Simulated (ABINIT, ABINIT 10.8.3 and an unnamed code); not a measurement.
**Do two plane-wave codes agree on Rb2SiF6 (Fm-3m)?**

At matched settings, how closely do two programs agree for Rb2SiF6 (Fm-3m)?

Method: LDA and many-body steps on it, plane waves, in ABINIT 10.8.3 and the unnamed code.

## (1) Starting point

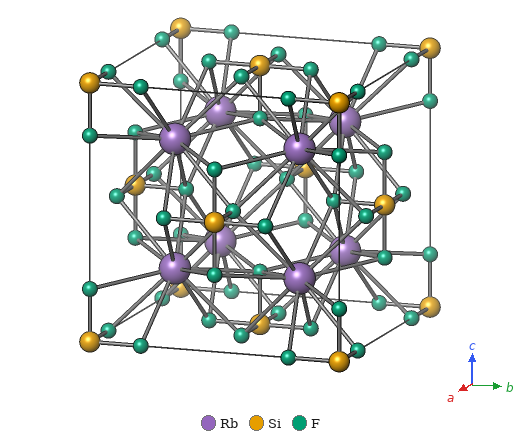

The cell as given, from a free direction (rubidium purple, silicon orange, fluorine teal). This picture shows the conventional cell, with its axes. Some periodic images of atoms are drawn too.

Coordinates:

```cif
data_structure
_symmetry_space_group_name_H-M 'Fm-3m'
_symmetry_Int_Tables_number 225
_cell_length_a 8.3533
_cell_length_b 8.3533
_cell_length_c 8.3533
_cell_angle_alpha 90.000
_cell_angle_beta 90.000
_cell_angle_gamma 90.000
_cell_volume 582.87
loop_
_atom_site_label
_atom_site_type_symbol
_atom_site_symmetry_multiplicity
_atom_site_Wyckoff_symbol
_atom_site_fract_x
_atom_site_fract_y
_atom_site_fract_z
_atom_site_occupancy
Rb1 Rb 8 c 0.25000 0.25000 0.75000 1
Si1 Si 4 a 0.00000 0.00000 0.00000 1
F1 F 24 e 0.50000 0.29623 0.00000 1
```

The cell and positions are those that the Materials Project relaxed with its own functionals (PBE, PBE+U or r2SCAN), kept fixed.

## (2) Empty states on the mesh, 2×2×2 mesh, 294 bands

This step: ABINIT 10.8.3; DFT, LDA, plane waves, norm-conserving pseudopotentials.

The sums over transitions need many empty states on a uniform mesh; this step solves for them.

run.abi

```
acell 3*1.0 Angstrom
rprim 
  -0.000000000000 4.176641685600 4.176641685600
  4.176641685600 -0.000000000000 4.176641685600
  4.176641685600 4.176641685600 -0.000000000000
ntypat 3
znucl 37 14 9
natom 9
typat 1 1 2 3 3 3 3 3 3
xred 
  0.750000000000 0.750000000000 0.750000000000
  0.250000000000 0.250000000000 0.250000000000
  0.000000000000 0.000000000000 0.000000000000
  0.796226170000 0.203773830000 0.796226170000
  0.203773830000 0.203773830000 0.796226170000
  0.796226170000 0.796226170000 0.203773830000
  0.203773830000 0.796226170000 0.203773830000
  0.203773830000 0.796226170000 0.796226170000
  0.796226170000 0.203773830000 0.203773830000
pp_dirpath "pseudos"
pseudos "Rb.upf, Si.upf, F.upf"
ecut 36
ngkpt 2 2 2
nshiftk 1
shiftk 0 0 0
kptopt 1
chksymbreak 0
iscf -2
irdden 1
istwfk *1
nband 294
nbdbuf 26
tolwfr 1e-09
nstep 60
prtvol 0
indata_prefix "in"
outdata_prefix "out"
tmpdata_prefix "tmp"
```

Run with:

```
$ OMP_NUM_THREADS=1 mpirun -n 3 abinit run.abi > log
```

Numbers of over 12 decimals in the logs are rounded to 6 here.

Output:

```text
.Version 10.8.3 of ABINIT. v10.8.2 released Aug 2026.

 Symmetries : space group Fm -3 m (#225); Bravais cF (face-center cubic)
[... echo of the input left out ...]
== DATASET  1 ==================================================================
-   mpi_nproc: 3, omp_nthreads: 1 (-1 if OMP is not activated)

--- !DatasetInfo
iteration_state: {dtset: 1, }
dimensions: {natom: 9, nkpt: 3, mband: 294, nsppol: 1, nspinor: 1, nspden: 1, mpw: 10190, }
cutoff_energies: {ecut:  36.0, pawecutdg:  -1.0, }
[...]
2.85269    2.85269    2.85269    2.88365    2.88365    2.88365    2.88937    2.89073
   2.89073    2.89074    2.89771    2.89771    2.89772    2.94472    2.96593    2.96634
   2.96761    2.97136    2.97196    2.98054    2.98557    2.98874
 prteigrs : prtvol=0 or 1, do not print more k-points.

== END DATASET(S) ==============================================================
================================================================================

 -outvars: echo values of variables after computation  --------
            nband         294
             nkpt           3
          spgroup         225
 [... the other variables as echoed above ...]

 Calculation completed.
```

Wall time 5.1 min (3 MPI ranks of Intel Xeon Platinum 8259CL at 2.50GHz (Skylake/Cascade Lake), shared host); peak memory 0.47 GiB.

Numbers from this step:

```
gap                                                           : 7.149 eV
k of the valence top                                          : 0, 0, 0
k of the conduction bottom                                    : 0, 0, 0
least direct gap                                              : 7.149 eV
k points computed                                             : 3
lowest point of the top converged band, above the valence top : 77.9976 eV
```

On this mesh the gap is 7.149 eV.

The density comes from a self-consistent run that is not shown.

## (3) Screening, 2×2×2 mesh, 128 bands, screening to 114.3 eV

The RPA dielectric matrix is built and inverted for each q.

This step: RPA screening on LDA, plane waves, norm-conserving pseudopotentials.

Edit run.abi of step 2 so:

```diff
@@ -27,10 +27,11 @@
 chksymbreak 0
-iscf -2
-irdden 1
 istwfk *1
-nband 294
-nbdbuf 26
-tolwfr 1e-09
-nstep 60
-prtvol 0
+occopt 1
+irdwfk 1
+optdriver 3
+nband 128
+ecuteps 4.2
+inclvkb 2
+awtr 1
+symchi 1
 indata_prefix "in"
```

Run with:

```
$ OMP_NUM_THREADS=1 mpirun -n 4 abinit run.abi > log
```

Output:

```text
.Version 10.8.3 of ABINIT. v10.8.2 released Aug 2026.

 Symmetries : space group Fm -3 m (#225); Bravais cF (face-center cubic)
[... echo of the input left out ...]
== DATASET  1 ==================================================================
-   mpi_nproc: 4, omp_nthreads: 1 (-1 if OMP is not activated)

--- !DatasetInfo
iteration_state: {dtset: 1, }
dimensions: {natom: 9, nkpt: 3, mband: 128, nsppol: 1, nspinor: 1, nspden: 1, mpw: 10190, }
cutoff_energies: {ecut:  36.0, pawecutdg:  -1.0, }
electrons: {nelect:   6.40000000E+01, charge:   0.00000000E+00, occopt:   1.00000000E+00, tsmear:   1.00000000E-02, }

 SCREENING: Calculation of the susceptibility and dielectric matrices

 Based on a program developped by R.W. Godby, V. Olevano, G. Onida, and L. Reining.
 Incorporated in ABINIT by V. Olevano, G.-M. Rignanese, and M. Torrent.
.Using double precision arithmetic ; gwpc =  8

[... cell and pseudopotentials left out ...]
--------------------------------------------------------------------------------

 ==== K-mesh for the wavefunctions ====
 Number of points in the irreducible wedge :     3
[... list of points left out ...]
 Together with 48 symmetry operations and time-reversal symmetry
 yields     8 points in the full Brillouin Zone.

 ==== Q-mesh for the screening function ====
 Number of points in the irreducible wedge :     3
[... list of points left out ...]
 Together with 48 symmetry operations and time-reversal symmetry
 yields     8 points in the full Brillouin Zone.

 setmesh: FFT mesh size selected  =    45x   45x   45
          total number of points  =        91125

 vcoul_init : cutoff-mode = AUXILIARY_FUNCTION
 q-points for optical limit:   1
     1)      0.000010    0.000020    0.000030

- screening: taking advantage of time-reversal symmetry
- Maximum band index for partially occupied states nbvw = 32
- Remaining bands to be divided among processors   nbcw = 96
- Number of bands treated by each node ~24

 Number of electrons calculated from density =   64.0000; Expected =   64.0000
 average of density, n =  0.065084
 r_s =    1.5422
 omega_plasma =   24.6089 [eV]

 calculating chi0 at frequencies [eV] :
  1    0.000000E+00    0.000000E+00
  2    0.000000E+00    2.460886E+01

--------------------------------------------------------------------------------
  q-point number  1        q = ( 0.000000, 0.000000, 0.000000) [r.l.u.]
--------------------------------------------------------------------------------
[... chi0 elements left out ...]
 For q-point:  0.000010 0.000020 0.000030
  dielectric constant =   1.9140
  dielectric constant without local fields =   2.1128

  Average fulfillment of the sum rule on Im[epsilon] for q-point    1 :     42.46  [%]
[... wings left out ...]
  q-point number  2        q = ( 0.500000, 0.000000, 0.000000) [r.l.u.]
--------------------------------------------------------------------------------
[... chi0 elements left out ...]
  Average fulfillment of the sum rule on Im[epsilon] for q-point    2 :     48.28  [%]

 [... 1 further q-points ...]
```

Elapsed: 53 s, on 4 MPI ranks; peak memory 1.9 GiB; 3.5 min of CPU time.

Numbers from this step:

- ε∞ with local fields, on this mesh, along the program's q direction: 1.914
- the same without local fields: 2.113
- plasma frequency: 24.61 eV
- plane waves in the screening matrix: 411

Local fields lower ε∞ by 9 %. On a Γ-centred mesh this coarse the value itself is usually too large, while a short band sum pulls it down.

## (4) ABINIT, norm-conserving, Godby-Needs plasmon pole

The self-energy is evaluated for the states that the input lists, and the levels follow from it, in one-shot runs by the linearised quasiparticle equation.

This step: G0W0 on LDA, plane waves, norm-conserving pseudopotentials.

Edit run.abi of step 3 so:

```diff
@@ -30,8 +30,15 @@
 irdwfk 1
-optdriver 3
+optdriver 4
 nband 128
+gwcalctyp 0
+ecutsigx 36
+symsigma 1
+nkptgw 1
+kptgw 
+  0.0000000000 0.0000000000 0.0000000000
+bdgw 
+  30 35
 ecuteps 4.2
-inclvkb 2
-awtr 1
-symchi 1
+irdscr 1
+ppmodel 1
 indata_prefix "in"
```

Output:

```text
.Version 10.8.3 of ABINIT. v10.8.2 released Aug 2026.

 Symmetries : space group Fm -3 m (#225); Bravais cF (face-center cubic)
[... echo of the input left out ...]
== DATASET  1 ==================================================================
-   mpi_nproc: 4, omp_nthreads: 1 (-1 if OMP is not activated)

--- !DatasetInfo
iteration_state: {dtset: 1, }
dimensions: {natom: 9, nkpt: 3, mband: 128, nsppol: 1, nspinor: 1, nspden: 1, mpw: 10190, }
cutoff_energies: {ecut:  36.0, pawecutdg:  -1.0, }
electrons: {nelect:   6.40000000E+01, charge:   0.00000000E+00, occopt:   1.00000000E+00, tsmear:   1.00000000E-02, }

 SIGMA: Calculation of the GW corrections

 Based on a program developped by R.W. Godby, V. Olevano, G. Onida, and L. Reining.
 Incorporated in ABINIT by V. Olevano, G.-M. Rignanese, and M. Torrent.
.Using double precision arithmetic ; gwpc =  8

[... cell and pseudopotentials left out ...]
--------------------------------------------------------------------------------

 ==== K-mesh for the wavefunctions ====
 Number of points in the irreducible wedge :     3
[... list of points left out ...]
 Together with 48 symmetry operations and time-reversal symmetry
 yields     8 points in the full Brillouin Zone.

 ==== Q-mesh for screening function ====
 Number of points in the irreducible wedge :     3
[... list of points left out ...]
 Together with 48 symmetry operations and time-reversal symmetry
 yields     8 points in the full Brillouin Zone.

 vcoul_init : cutoff-mode = AUXILIARY_FUNCTION
 q-points for optical limit:   1
     1)      0.000010    0.000020    0.000030
 setmesh: FFT mesh size selected  =    64x   64x   64
          total number of points  =       262144

 Number of electrons calculated from density =   64.0000; Expected =   64.0000
 average of density, n =  0.065084
 r_s =    1.5422
 omega_plasma =   24.6089 [eV]

 === KS Band Gaps ===
  >>>> For spin  1
   Minimum direct gap =   7.1488 [eV], located at k-point      :   0.0000  0.0000  0.0000
   Fundamental gap    =   7.1488 [eV], Top of valence bands at :   0.0000  0.0000  0.0000
                                       Bottom of conduction at :   0.0000  0.0000  0.0000
 SIGMA fundamental parameters:
 PLASMON POLE MODEL  1
 number of plane-waves for SigmaX                10081
 number of plane-waves for SigmaC and W            411
 number of plane-waves for wavefunctions         10081
 number of bands                                   128
 number of independent spin polarizations            1
 number of spinorial components                      1
 number of k-points in IBZ                           3
 number of q-points in IBZ                           3
 number of symmetry operations                      48
 number of k-points in BZ                            8
 number of q-points in BZ                            8
 number of frequencies for dSigma/dE                 9
 frequency step for dSigma/dE [eV]                0.25
 number of omega for Sigma on real axis              0
 max omega for Sigma on real axis  [eV]           0.00
 zcut for avoiding poles [eV]                     0.10

 EPSILON^-1 parameters (SCR file):
 dimension of the eps^-1 matrix on file            411
 dimension of the eps^-1 matrix used               411
 number of plane-waves for wavefunctions         10081
 number of bands                                   128
 number of q-points in IBZ                           3
 number of frequencies                               2
 number of real frequencies                          1
 number of imag frequencies                          1

 matrix elements of self-energy operator (all in [eV])

 Perturbative Calculation

--- !SelfEnergy_ee
iteration_state: {dtset: 1, }
kpoint     : [   0.000,    0.000,    0.000, ]
spin       : 1
KS_gap     :    7.149
QP_gap     :   11.411
Delta_QP_KS:    4.262
data: !SigmaeeData |
     Band     E0 <VxcDFT>   SigX SigC(E0)      Z dSigC/dE  Sig(E)    E-E0       E
       30  -2.253 -22.863 -30.402   4.997   0.829  -0.207 -24.969  -2.106  -4.359
       31  -2.253 -22.863 -30.402   4.997   0.829  -0.207 -24.969  -2.106  -4.359
       32  -2.253 -22.863 -30.402   4.997   0.829  -0.207 -24.969  -2.106  -4.359
       33   4.896  -9.567  -4.782  -2.405   0.906  -0.104  -7.410   2.156   7.052
       34   7.486  -9.033  -3.872  -2.337   0.908  -0.101  -6.469   2.564  10.050
       35   7.486  -9.033  -3.872  -2.337   0.908  -0.101  -6.469   2.564  10.050

== END DATASET(S) ==============================================================
================================================================================

 -outvars: echo values of variables after computation  --------
           etotal      0.0000000000E+00
            nband         128
             nkpt           3
          spgroup         225
 [... the other variables as echoed above ...]

 Calculation completed.
```

It took 13 s on 4 MPI ranks; peak memory 1.5 GiB.

Numbers from this step:

- G0W0 gap on the points computed: 11.41 eV
- starting gap on the mesh: 7.149 eV
- k of the valence top: 0, 0, 0
- k of the conduction bottom: 0, 0, 0
- Z at the valence top: 0.829
- Z at the conduction bottom: 0.906
- least direct G0W0 gap on the computed points: 11.41 eV

The gap on the mesh goes from 7.15 eV to 11.41 eV, a correction of +4.26 eV.

## (5) Screening, 2×2×2 mesh, 128 bands, screening to 114.3 eV

This step: RPA screening on LDA, plane waves, norm-conserving pseudopotentials.

Edit run.abi of step 4 so:

```diff
@@ -30,15 +30,14 @@
 irdwfk 1
-optdriver 4
+optdriver 3
 nband 128
-gwcalctyp 0
-ecutsigx 36
-symsigma 1
-nkptgw 1
-kptgw 
-  0.0000000000 0.0000000000 0.0000000000
-bdgw 
-  30 35
 ecuteps 4.2
-irdscr 1
-ppmodel 1
+inclvkb 2
+awtr 1
+symchi 1
+gwcalctyp 2
+nfreqre 16
+freqremax 40 eV
+nfreqim 8
+spmeth 1
+nomegasf 120
 indata_prefix "in"
```

Output:

```text
.Version 10.8.3 of ABINIT. v10.8.2 released Aug 2026.

 Symmetries : space group Fm -3 m (#225); Bravais cF (face-center cubic)
[... echo of the input left out ...]
== DATASET  1 ==================================================================
-   mpi_nproc: 4, omp_nthreads: 1 (-1 if OMP is not activated)

--- !DatasetInfo
iteration_state: {dtset: 1, }
dimensions: {natom: 9, nkpt: 3, mband: 128, nsppol: 1, nspinor: 1, nspden: 1, mpw: 10190, }
cutoff_energies: {ecut:  36.0, pawecutdg:  -1.0, }
electrons: {nelect:   6.40000000E+01, charge:   0.00000000E+00, occopt:   1.00000000E+00, tsmear:   1.00000000E-02, }

 SCREENING: Calculation of the susceptibility and dielectric matrices

 Based on a program developped by R.W. Godby, V. Olevano, G. Onida, and L. Reining.
 Incorporated in ABINIT by V. Olevano, G.-M. Rignanese, and M. Torrent.
.Using double precision arithmetic ; gwpc =  8

[... cell and pseudopotentials left out ...]
--------------------------------------------------------------------------------

 ==== K-mesh for the wavefunctions ====
 Number of points in the irreducible wedge :     3
[... list of points left out ...]
 Together with 48 symmetry operations and time-reversal symmetry
 yields     8 points in the full Brillouin Zone.

 ==== Q-mesh for the screening function ====
 Number of points in the irreducible wedge :     3
[... list of points left out ...]
 Together with 48 symmetry operations and time-reversal symmetry
 yields     8 points in the full Brillouin Zone.

 setmesh: FFT mesh size selected  =    45x   45x   45
          total number of points  =        91125

 vcoul_init : cutoff-mode = AUXILIARY_FUNCTION
 q-points for optical limit:   1
     1)      0.000010    0.000020    0.000030

- screening: taking advantage of time-reversal symmetry
- Maximum band index for partially occupied states nbvw = 32
- Remaining bands to be divided among processors   nbcw = 96
- Number of bands treated by each node ~24

 Number of electrons calculated from density =   64.0000; Expected =   64.0000
 average of density, n =  0.065084
 r_s =    1.5422
 omega_plasma =   24.6089 [eV]

 calculating chi0 at frequencies [eV] :
  1    0.000000E+00    0.000000E+00
  2    2.666667E+00    0.000000E+00
  3    5.333333E+00    0.000000E+00
[...]
23    0.000000E+00    6.267448E+01
 24    0.000000E+00    8.824635E+01

--------------------------------------------------------------------------------
  q-point number  1        q = ( 0.000000, 0.000000, 0.000000) [r.l.u.]
--------------------------------------------------------------------------------
[... chi0 elements left out ...]
  [... further frequencies ...]

 No. of calculated frequencies >  15, stop printing
 For q-point:  0.000010 0.000020 0.000030
  dielectric constant =   1.9143
  dielectric constant without local fields =   2.1132

  Average fulfillment of the sum rule on Im[epsilon] for q-point    1 :     42.46  [%]
[... wings left out ...]
  q-point number  2        q = ( 0.500000, 0.000000, 0.000000) [r.l.u.]
--------------------------------------------------------------------------------
[... chi0 elements left out ...]
  [... further frequencies ...]

 No. of calculated frequencies >  15, stop printing
  Average fulfillment of the sum rule on Im[epsilon] for q-point    2 :     48.29  [%]

 [... 1 further q-points ...]
```

It took 71 s on 4 MPI ranks; peak memory 2.8 GiB.

This step gave:

```yaml
eps_infinity_with_local_fields_on_this_mesh_along_the_program_s_q_direction: 1.914
the_same_without_local_fields: 2.113
plasma_frequency: 24.61 eV
plane_waves_in_the_screening_matrix: 411
```

[end of part 1 of 2]

[Paths, hosts, dates, memory and timing lines, banners, echoed tables and standing remarks are left out of the program output.]

[Logs are printed without paths, hosts, clocks, repeated set-up lines and the standing remarks that a program may print on its own settings, such as how far it seeks lower states.]

[Runs of the session that timed out or met a known fault of the program may be left out.]

[Hosts, paths, dates, database ids (printed as entryN), source tags and the programs' standing remarks are cut or masked in the printed files.]

[G0W0 gaps are taken among the corrected bands and points alone; a level outside them can change the order at an edge.]

[Where the unnamed code stands beside ABINIT at settings called matched, ABINIT's density can come from a denser mesh and the files from another edition; pairs whose starting gaps differed by over 0.03 eV were left out, so agreement reads better than it is.]
